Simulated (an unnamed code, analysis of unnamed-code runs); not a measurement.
## Preparing SiC (P6_3mc) as a host crystal

Aim: the runs on the perfect crystal SiC (P6_3mc) that a defect calculation needs first.

Method: plane-wave PAW DFT, LDA; relaxation of the host's cell and atoms, in the first sound run; inputs show where later runs differ, in the unnamed code.

### Step 1. The structure

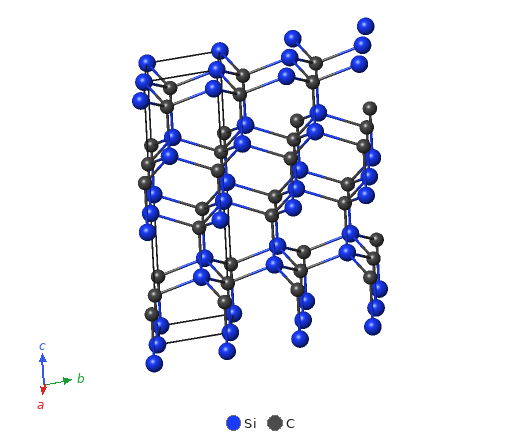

Start, viewed slightly off an axis; silicon blue, carbon dark grey. 2×3×1 cells are drawn. Bonds to atoms that aren't drawn are left out. Some periodic images of atoms are drawn too.

### Step 2. Host cell relaxation

Lattice and positions are set free, within the symmetry that the program keeps.

The input, cell/input.yaml:

```yaml
crystal:
  lattice:
    - [3.0780679, 0.0, 0.0]
    - [-1.539034, 2.665685, 0.0]
    - [0.0, 0.0, 10.0759466]
  atoms:
    - { symbol: Si, position: [0.0, 0.0, 0.4998397] }
    - { symbol: Si, position: [0.33333333, 0.66666667, 0.2499116] }
    - { symbol: Si, position: [0.66666667, 0.33333333, 0.7499116] }
    - { symbol: Si, position: [0.0, 0.0, 0.9998397] }
    - { symbol: C, position: [0.0, 0.0, 0.1873034] }
    - { symbol: C, position: [0.0, 0.0, 0.6873034] }
    - { symbol: C, position: [0.33333333, 0.66666667, 0.4379453] }
    - { symbol: C, position: [0.66666667, 0.33333333, 0.9379453] }
basis:
  ecutwfc: 420
  xc_grid: 2
hamiltonian:
  xc: lda
kpoints:
  mp_grid: { grid: [10, 10, 3] }
scf:
  occupations: { method: fixed }
  max_iter: 100
relax:
  f_tol: 0.005
  max_steps: 60
  cell: {}
output:
  forces: true
  stress: true
checkpoint:
  write: "../cell.run"
  compress: false
  write_wavefunctions: false
  write_every: 100000
```

Started as:

```sh
> dft run input.yaml --threads 12 --pin off --max-ram 56524MiB --backend cuda --events-out ev --progress --plain --runs-dir out --max-vram 78GiB
```

Numbers of over 12 decimals in the logs are rounded to 6 here.

Output:

```text
Engine: dft, aarch64-unknown-linux-gnu
[...]
Pseudopotential: Si, paw, valence charge 4, recommended cutoff 420 eV (normal), Si.paw
Pseudopotential: C, paw, valence charge 4, recommended cutoff 420 eV (normal), C.paw
Functional definition: SPW92
[...]
Crystal: 8 atoms, lattice volume = 82.675 Å³
Basis set: ecut = 420 eV, 1605 PW (Γ), exchange–correlation on 48×48×144 points (8 copies of the dense FFT grid, shifted against one another)
Bands: 24, of which v1, the nominal top of the filled ones, is band 16 counted from 1 (15 counted from 0)
[...]
Space group: P63mc (ITA 186), of the structure as read, at distance tolerance 4.4e-5 Å
k-points: 28 of 300 (time reversal used)
[...]
Functional: x = slater, c = lda
SCF iter   1: F=—  HF=-3408.808437 eV  |F-HF|=—  |Δ(HF+E_count)|=         —  Δρ=7.80e-3  dr2=5.33e-2  ethr=1.77e-3  ⟨swp⟩=4.4  Hψ=3206  notcnv=0  defer=162
[...]
SCF 7 converged in 3 iterations: F = -3408.812940 eV  dr2 = 4.25e-11
relax step   7: F+E_penalty+E_count = -3408.81294015 eV  Δ(F+E_penalty+E_count) = +2.997e-5 eV  max|allowed force component| = 5.552e-4 eV/Å  Δτ_max = 0.0000 Å  P = -0.001 GPa  Ω = 81.106 Å³  stress o [...]
basis re-selected at this cell: Δ(F+E_penalty+E_count) = +2.997e-5 eV, ΔP = -0.000 GPa vs the last step (what re-selecting the basis moved, of the pressure what is left beyond the Pulay correction tha [...]
SCF converged after 3 iterations
Free energy (F): -3408.812940 eV
[...]
Fermi energy:    9.567180 eV
--- Per-component energies (eV) ---
[...]
--- Forces (eV/Å), atoms counted from 1 ---
[...]
--- Stress (GPa, compression-positive) ---
       -0.000160      -0.000000       0.000000
       -0.000000      -0.000160       0.000000
        0.000000       0.000000      -0.003523
  P = ⅓ Tr σ = -0.0013 GPa (-0.013 kbar)
--- Band table (eV; the first three rows and the last of 28) ---
[...]
--- Relaxed structure (5 steps of the walk, 5 accepted, 2 SCFs on fresh bases) ---
[...]
```

It took 3.6 s on 1 × NVIDIA GB200 with 12 threads of Arm Neoverse V2, shared host; peak memory 1.1 GiB; 5.9 s of CPU time.

Relaxation path:

| step | energy less that of the first step (eV) | largest force component (eV/Å) | pressure (GPa) | volume (Å³) |
| --- | --- | --- | --- | --- |
| 1 | 0.0000 | 0.0078 | -4.25 | 82.67 |
| 2 | -0.0186 | 0.0041 | -1.97 | 81.83 |
| 3 | -0.0247 | 0.0010 | 0.05 | 81.11 |
| 4 | -0.0246 | 0.0008 | 0.00 | 81.13 |
| 5 | -0.0210 | 0.0008 | -0.07 | 81.13 |
| 6 | -0.0210 | 0.0006 | 0.00 | 81.11 |
| 7* | -0.0210 | 0.0006 | 0.00 | 81.11 |

Relaxation steps marked * repeat the geometry before them on a plane-wave basis chosen anew for their cell, so energy and pressure can jump there. The log counts 2 steps on a newly chosen plane-wave basis, not all of them marked here; energy and pressure can jump at such steps.

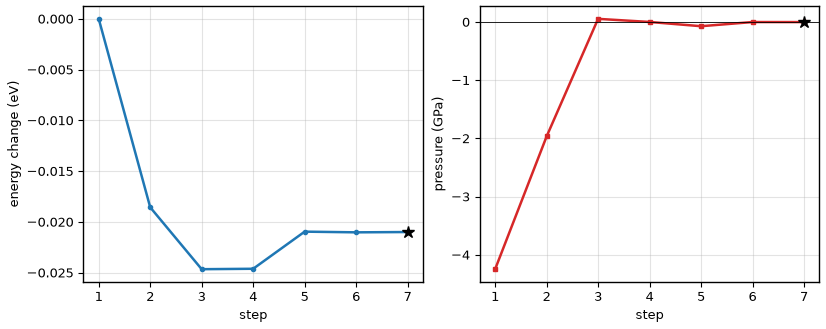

Energy and pressure along the relaxation. Stars mark steps on a basis chosen anew.

| conventional cell, symmetrised | before | after | change |
| --- | --- | --- | --- |
| a (Å) | 3.078 | 3.058 | -0.6 % |
| b (Å) | 3.078 | 3.058 | -0.6 % |
| c (Å) | 10.076 | 10.012 | -0.6 % |
| volume (Å³/atom) | 10.33 | 10.14 | -1.9 % |

This step gave:

* pressure: -0.001281 GPa

The relaxation ends with a largest force component of 5.6e-4 eV/Å and a pressure of 0.00 GPa.

### Step 3. Dielectric tensors of the host

The response to a uniform electric field gives the electronic dielectric tensor.

This step: plane-wave PAW DFPT, PBEsol; dielectric tensors, Born charges and zone-centre modes of the host (unnamed code).

The input, eps/input.yaml:

```yaml
crystal:
  lattice:
    - [3.0584283898, 2.87e-08, 0.0]
    - [-1.5292142197, 2.6486766669, 0.0]
    - [0.0, 0.0, 10.0120881687]
  atoms:
    - { symbol: Si, position: [0.0, 0.0, 0.4998474422] }
    - { symbol: Si, position: [0.3333333333, 0.6666666667, 0.2499062242] }
    - { symbol: Si, position: [0.6666666667, 0.3333333333, 0.7499062242] }
    - { symbol: Si, position: [0.0, 0.0, 0.9998474422] }
    - { symbol: C, position: [0.0, 0.0, 0.1873024969] }
    - { symbol: C, position: [0.0, 0.0, 0.6873024969] }
    - { symbol: C, position: [0.3333333333, 0.6666666667, 0.4379438368] }
    - { symbol: C, position: [0.6666666667, 0.3333333333, 0.9379438368] }
basis:
  ecutwfc: 420
hamiltonian:
  xc: pbesol
kpoints:
  mp_grid: { grid: [9, 9, 3] }
scf:
  occupations: { method: fixed }
  max_iter: 100
phonons:
  method: dfpt
  dielectric: true
  rigid_motions: translations
```

Output:

```text
[...]
Crystal: 8 atoms, lattice volume = 81.106 Å³
Basis set: ecut = 420 eV, 1569 PW (Γ), exchange–correlation on 48×48×144 points (8 copies of the dense FFT grid, shifted against one another)
Bands: 24, of which v1, the nominal top of the filled ones, is band 16 counted from 1 (15 counted from 0)
[...]
k-points: 70 of 243 (irreducible under 2 space group operations, time reversal used)
[...]
SCF iter   1: F=—  HF=-3474.834676 eV  |F-HF|=—  |Δ(HF+E_count)|=         —  Δρ=8.45e-3  dr2=6.96e-2  ethr=1.77e-3  ⟨swp⟩=4.3  Hψ=7735  notcnv=0  defer=395
[...]
SCF iter   2: F=—  HF=-3474.814790 eV  |F-HF|=—  |Δ(HF+E_count)|=   1.99e-2  Δρ=2.35e-3  dr2=3.45e-3  ethr=2.18e-4  ⟨swp⟩=2.4  Hψ=3273  notcnv=0  defer=418
[...]
SCF iter   9: F=-3474.813866 eV  HF=-3474.813866 eV  |F-HF|=1.36e-12  |Δ(HF+E_count)|=  6.84e-10  Δρ=1.16e-7  dr2=7.12e-12  ethr=1.00e-12  ⟨swp⟩=11.0  Hψ=12007  notcnv=0
SCF 1 converged in 9 iterations: F = -3474.813866 eV  dr2 = 7.12e-12
[...]
SCF 1 converged in 3 iterations: F = -3474.801142 eV  dr2 = 2.66e-8
[...]
SCF converged after 9 iterations
[...]
```

Wall time 15 s (1 × NVIDIA GB200 with 12 threads); peak memory 2 GiB.

Electronic dielectric tensor:

```
7.04 0.00 0.00
0.00 7.04 0.00
0.00 0.00 7.36
```

Static dielectric tensor:

```
10.31  0.00  0.00
 0.00 10.31  0.00
 0.00  0.00 11.01
```

The principal values of the electronic dielectric tensor are 7.04, 7.04 and 7.36. The principal values of the static dielectric tensor are 10.31, 10.31 and 11.01.

### Step 4. Primitive cell on a dense mesh

A dense mesh gives the host's converged energy, against which the supercell's sampling is tested.

This step: plane-wave PAW DFT, LDA; single point of the host's primitive cell on a dense mesh (unnamed code).

dense/input.yaml, as its differences from eps/input.yaml of step 3:

```diff
@@ -16,12 +16,9 @@
   ecutwfc: 420
+  xc_grid: 2
 hamiltonian:
-  xc: pbesol
+  xc: lda
 kpoints:
-  mp_grid: { grid: [9, 9, 3] }
+  mp_grid: { grid: [10, 10, 3] }
 scf:
-  occupations: { method: fixed }
-  max_iter: 100
-phonons:
-  method: dfpt
-  dielectric: true
-  rigid_motions: translations
+  occupations: { method: fermi_dirac, width: 0.01 }
+  max_iter: 80
```

Output:

```text
[...]
Crystal: 8 atoms, lattice volume = 81.106 Å³
Basis set: ecut = 420 eV, 1569 PW (Γ), exchange–correlation on 48×48×144 points (8 copies of the dense FFT grid, shifted against one another)
Bands: 24, of which v1, the nominal top of the filled ones, is band 16 counted from 1 (15 counted from 0)
[...]
k-points: 28 of 300 (time reversal used)
[...]
SCF iter   2: F=—  HF=-3408.813692 eV  |F-HF|=—  |Δ(HF+E_count)|=   1.46e-2  Δρ=2.76e-3  dr2=2.64e-3  ethr=1.59e-4  ⟨swp⟩=2.8  Hψ=1382  notcnv=0  defer=112
[...]
automatic band count: iteration 3 solves 20 bands in place of 24: the levels show a gap, and the empty bands left out lie too high to hold charge; the band table lists the bands solved (type scf.n_ext [...]
[...]
SCF iter   5: F=—  HF=-3408.812940 eV  |F-HF|=—  |Δ(HF+E_count)|=   1.35e-5  Δρ=2.19e-5  dr2=4.60e-7  ethr=2.48e-8  ⟨swp⟩=2.0  Hψ=892  notcnv=0
SCF iter   6: F=-3408.812940 eV  HF=-3408.812940 eV  |F-HF|=6.12e-9  |Δ(HF+E_count)|=   4.47e-8  Δρ=7.08e-6  dr2=2.93e-8  ethr=3.13e-10  ⟨swp⟩=3.0  Hψ=1332  notcnv=0
SCF 1 converged in 6 iterations: F = -3408.812940 eV  dr2 = 2.93e-8
[...]
SCF converged after 6 iterations
Free energy (F): -3408.812940 eV
[...]
Fermi energy:    10.656681 eV
[...]
```

It took 1.2 s on 1 × NVIDIA GB200 with 12 threads; peak memory 0.98 GiB; 1.5 s of CPU time.

### Step 5. Self-consistent run

This step: plane-wave PAW DFT, LDA; single point of the defect-free supercell, a test of its k-points (unnamed code).

System of this step: SiC (P6_3mc). The cell holds 256 atoms: 128 Si and 128 C. Cell: a = 12.234 Å, b = 12.234 Å, c = 20.024 Å, α = 90.0°, β = 90.0°, γ = 120.0°.

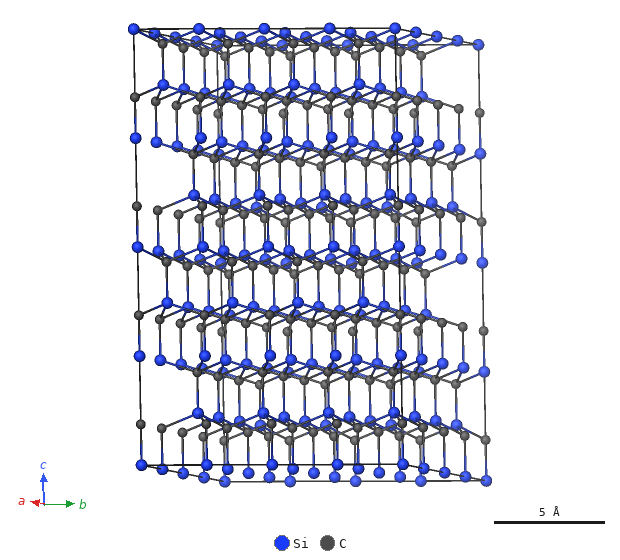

The cell of this step (silicon blue, carbon dark grey). Bonds to atoms that aren't drawn are left out. Some periodic images of atoms are drawn too.

The input, pristine.sampling/input.yaml:

```yaml
crystal:
  lattice:
    - [12.2337135593, 1.147e-07, 0.0]
    - [-6.116856879, 10.5947066676, 0.0]
    - [0.0, 0.0, 20.0241763374]
  atoms:
    - { symbol: Si, position: [0.0, 0.0, 0.2499237211] }
    - { symbol: Si, position: [0.0833333333, 0.1666666667, 0.1249531121] }
    - { symbol: Si, position: [0.1666666667, 0.0833333333, 0.3749531121] }
    - { symbol: Si, position: [0.0, 0.0, 0.4999237211] }
    - { symbol: C, position: [0.0, 0.0, 0.0936512484] }
    - { symbol: C, position: [0.0, 0.0, 0.3436512484] }
    - { symbol: C, position: [0.0833333333, 0.1666666667, 0.2189719184] }
    - { symbol: C, position: [0.1666666667, 0.0833333333, 0.4689719184] }
    - { symbol: Si, position: [0.0, 0.0, 0.7499237211] }
    - { symbol: Si, position: [0.0833333333, 0.1666666667, 0.6249531121] }
    - { symbol: Si, position: [0.1666666667, 0.0833333333, 0.8749531121] }
    - { symbol: Si, position: [0.0, 0.0, 0.9999237211] }
    - { symbol: C, position: [0.0, 0.0, 0.5936512485] }
    - { symbol: C, position: [0.0, 0.0, 0.8436512485] }
    - { symbol: C, position: [0.0833333333, 0.1666666667, 0.7189719184] }
    - { symbol: C, position: [0.1666666667, 0.0833333333, 0.9689719184] }
    - { symbol: Si, position: [0.0, 0.25, 0.2499237211] }
    - { symbol: Si, position: [0.0833333333, 0.4166666667, 0.1249531121] }
    - { symbol: Si, position: [0.1666666667, 0.3333333333, 0.3749531121] }
    - { symbol: Si, position: [0.0, 0.25, 0.4999237211] }
    - { symbol: C, position: [0.0, 0.25, 0.0936512484] }
    - { symbol: C, position: [0.0, 0.25, 0.3436512484] }
    - { symbol: C, position: [0.0833333333, 0.4166666667, 0.2189719184] }
    - { symbol: C, position: [0.1666666667, 0.3333333333, 0.4689719184] }
    - { symbol: Si, position: [0.0, 0.25, 0.7499237211] }
    - { symbol: Si, position: [0.0833333333, 0.4166666667, 0.6249531121] }
    - { symbol: Si, position: [0.1666666667, 0.3333333333, 0.8749531121] }
    - { symbol: Si, position: [0.0, 0.25, 0.9999237211] }
    - { symbol: C, position: [0.0, 0.25, 0.5936512485] }
    - { symbol: C, position: [0.0, 0.25, 0.8436512485] }
[... 220 atom lines left out ...]
    - { symbol: Si, position: [0.9166666667, 0.8333333333, 0.8749531121] }
    - { symbol: Si, position: [0.75, 0.75, 0.9999237211] }
    - { symbol: C, position: [0.75, 0.75, 0.5936512485] }
    - { symbol: C, position: [0.75, 0.75, 0.8436512485] }
    - { symbol: C, position: [0.8333333333, 0.9166666667, 0.7189719184] }
    - { symbol: C, position: [0.9166666667, 0.8333333333, 0.9689719184] }
basis:
  ecutwfc: 420
  xc_grid: 2
hamiltonian:
  xc: lda
kpoints:
  mp_grid: { grid: [1, 1, 1] }
scf:
  occupations: { method: fermi_dirac, width: 0.01 }
  max_iter: 80
```

Output:

```text
[...]
Crystal: 256 atoms, lattice volume = 2595.386 Å³
Basis set: ecut = 420 eV, 50773 PW (Γ), exchange–correlation on 180×180×270 points (8 copies of the dense FFT grid, shifted against one another)
Bands: 768, of which v1, the nominal top of the filled ones, is band 512 counted from 1 (511 counted from 0)
[...]
k-points: 1
[...]
SCF iter   2: F=—  HF=-109073.635619 eV  |F-HF|=—  |Δ(HF+E_count)|=   2.26e-1  Δρ=3.31e-3  dr2=1.89e-1  ethr=8.64e-5  ⟨swp⟩=3.0  Hψ=1280  notcnv=0  defer=218
[...]
SCF iter   5: F=—  HF=-109073.575661 eV  |F-HF|=—  |Δ(HF+E_count)|=   3.23e-3  Δρ=1.50e-5  dr2=1.08e-5  ethr=6.78e-9  ⟨swp⟩=2.0  Hψ=1030  notcnv=0  defer=75
SCF iter   6: F=-109073.575658 eV  HF=-109073.575659 eV  |F-HF|=2.75e-7  |Δ(HF+E_count)|=   2.45e-6  Δρ=3.22e-6  dr2=4.39e-7  ethr=9.77e-11  ⟨swp⟩=2.0  Hψ=1604  notcnv=0
SCF 1 converged in 6 iterations: F = -109073.575658 eV  dr2 = 4.39e-7
[...]
SCF converged after 6 iterations
Free energy (F): -109073.575658 eV
[...]
Fermi energy:    10.675223 eV
[...]
```

Run time: 2.3 s. Hardware: 1 × NVIDIA GB200 with 12 threads; peak memory 1.4 GiB; 4.3 s of CPU time.

Numbers from this step:

| Item | Value |
| --- | --- |
| energy over dense mesh | 0.03296 eV/atom |

### Step 6. Defect free supercell relaxed from its symmetric sites

This cell, the one that will hold the defects, is built from the relaxed host. Its coarser k-points can move the atoms a little, so it is relaxed from the symmetric sites, as the reference for the test of stability.

This step: plane-wave PAW DFT, LDA; relaxation of the defect-free supercell from its symmetric sites (unnamed code).

pristine.symmetric/input.yaml, as its differences from pristine.sampling/input.yaml of step 5:

```diff
@@ -53 +53,12 @@
   max_iter: 80
+output:
+  forces: true
+relax:
+  f_tol: 0.01
+  max_steps: 60
+  escape_saddle: false
+checkpoint:
+  write: "../pristine.symmetric.run"
+  compress: false
+  write_wavefunctions: false
+  write_every: 100000
```

Output:

```text
[...]
Crystal: 256 atoms, lattice volume = 2595.386 Å³
Basis set: ecut = 420 eV, 50773 PW (Γ), exchange–correlation on 180×180×270 points (8 copies of the dense FFT grid, shifted against one another)
Bands: 768, of which v1, the nominal top of the filled ones, is band 512 counted from 1 (511 counted from 0)
[...]
k-points: 1
[...]
SCF 1 converged in 6 iterations: F = -109073.575658 eV  dr2 = 4.36e-7
[...]
relax step   1: F+E_penalty+E_count = -109073.57565849 eV  Δ(F+E_penalty+E_count) = +0.000e0 eV  max|allowed force component| = 4.411e-2 eV/Å  Δτ_max = 0.0000 Å  (6 SCF iters, dr2 threshold 2.50e-6 eV [...]
[...]
SCF iter   2: F=—  HF=-109073.578822 eV  |F-HF|=—  |Δ(HF+E_count)|=   1.47e-5  Δρ=4.74e-5  dr2=5.27e-5  ethr=2.20e-8  ⟨swp⟩=2.0  Hψ=743  notcnv=0  defer=250
[...]
SCF iter   6: F=-109073.578670 eV  HF=-109073.578670 eV  |F-HF|=1.46e-11  |Δ(HF+E_count)|=  1.31e-10  Δρ=3.26e-8  dr2=3.36e-11  ethr=1.00e-12  ⟨swp⟩=1.0  Hψ=1290  notcnv=0
[...]
SCF 3 converged in 6 iterations: F = -109073.580826 eV  dr2 = 2.67e-11
relax step   3: F+E_penalty+E_count = -109073.58082614 eV  Δ(F+E_penalty+E_count) = -2.157e-3 eV  max|allowed force component| = 1.978e-3 eV/Å  Δτ_max = 0.0007 Å  (6 SCF iters, accepted)
SCF converged after 6 iterations
[...]
```

It took 5.4 s on 1 × NVIDIA GB200 with 12 threads; peak memory 1.5 GiB; 12 s of CPU time.

No atom moved by 0.005 Å in the relaxation.

### Step 7. Defect free supercell relaxed from displaced atoms

This step: plane-wave PAW DFT, LDA; relaxation of the defect-free supercell from random displacements, a test of the host's stability (unnamed code).

pristine.rattled/input.yaml, as its differences from pristine.symmetric/input.yaml of step 6:

```diff
@@ -57,6 +57,6 @@
   f_tol: 0.01
-  max_steps: 60
-  escape_saddle: false
+  max_steps: 120
+  random_displacement: { amplitude: 0.08, seed: 1647 }
 checkpoint:
-  write: "../pristine.symmetric.run"
+  write: "../pristine.rattled.run"
   compress: false
```

Output:

```text
[...]
Crystal: 256 atoms, lattice volume = 2595.386 Å³
Basis set: ecut = 420 eV, 50773 PW (Γ), exchange–correlation on 180×180×270 points (8 copies of the dense FFT grid, shifted against one another)
Bands: 768, of which v1, the nominal top of the filled ones, is band 512 counted from 1 (511 counted from 0)
[...]
k-points: 1
[...]
SCF 1 converged in 7 iterations: F = -109052.187989 eV  dr2 = 1.80e-7
[...]
relax step   1: F+E_penalty+E_count = -109052.18798927 eV  Δ(F+E_penalty+E_count) = +0.000e0 eV  max|allowed force component| = 4.242e0 eV/Å  Δτ_max = 0.0000 Å  (7 SCF iters, dr2 threshold 2.50e-6 eV, [...]
[...]
SCF iter   2: F=—  HF=-109068.437882 eV  |F-HF|=—  |Δ(HF+E_count)|=    1.44e0  Δρ=6.27e-3  dr2=1.17e0  ethr=5.20e-4  ⟨swp⟩=3.0  Hψ=915  notcnv=0  defer=250
[...]
SCF iter   6: F=-109068.056990 eV  HF=-109068.056992 eV  |F-HF|=1.84e-6  |Δ(HF+E_count)|=   1.02e-5  Δρ=5.99e-6  dr2=2.28e-6  ethr=5.06e-9  ⟨swp⟩=3.0  Hψ=1793  notcnv=0
[...]
SCF 6 converged in 6 iterations: F = -109073.580831 eV  dr2 = 6.25e-15
relax step   6: F+E_penalty+E_count = -109073.58083115 eV  Δ(F+E_penalty+E_count) = +2.779e-9 eV  max|allowed force component| = 1.328e-3 eV/Å  Δτ_max = 0.0000 Å  (6 SCF iters, accepted)
SCF converged after 6 iterations
[...]
```

Wall time 9 s (1 × NVIDIA GB200 with 12 threads); peak memory 1.5 GiB.

Step by step:

| step | energy less that of the first step (eV) | largest force component (eV/Å) |
| --- | --- | --- |
| 1 | 0.0000 | 4.2419 |
| 2 | -15.8690 | 2.2554 |
| 3 | -21.3911 | 0.0402 |
| 4 | -21.3911 | 0.0404 |
| 5 | -21.3928 | 0.0013 |
| 6 | -21.3928 | 0.0013 |

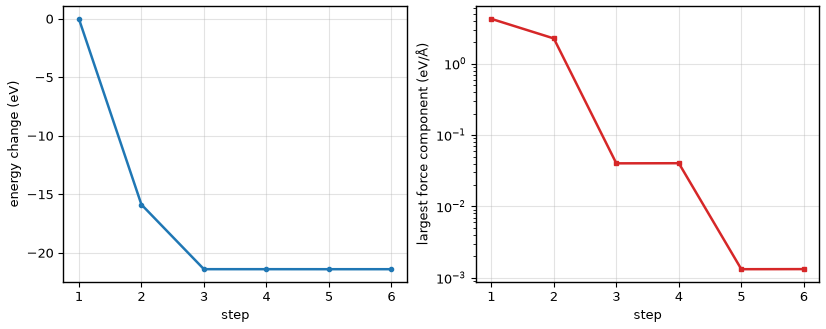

Energy and largest force along the relaxation.

The relaxation ends 84 meV an atom lower than the displaced start, with a largest force component of 0.0013 eV/Å.

### Step 8. Summary of results

| Property | Result |
| --- | --- |
| primitive cell vectors, lengths | 3.058, 3.058, 10.012 Å |
| electronic dielectric constant | principal values (7.04, 7.04, 7.36) |
| static dielectric constant | principal values (10.31, 10.31, 11.01) |
| gap on the k-mesh of the response run (PBEsol) | 2.24 eV |
| supercell relaxed in its symmetry less the displaced and relaxed one | 0.000 eV |
| energy an atom at the zone centre alone less that on the dense mesh | 0.033 eV |

What this shows: Step 7: The energy fell by 21.393 eV from the randomly displaced start; the atoms end within 0.005 Å of the sites as typed, once the mean shift is taken out. The displaced cell ends within 0.01 eV of the symmetric one relaxed in its symmetry, so no lower structure shows in this supercell. The k-mesh can miss the band edges, so this gap is an upper bound at this level. All at zero temperature.

[Logs are printed without paths, hosts, clocks, repeated set-up lines and the standing remarks that a program may print on its own settings, such as how far it seeks lower states.]

[Hosts, paths, dates, database ids (printed as entryN), source tags and the programs' standing remarks are cut or masked in the printed files.]

[Runs of the host that timed out are not shown.]

[For some hosts the program warned that the k-mesh of the response run may be too coarse for force constants and the static dielectric constant; such warnings are not always shown.]
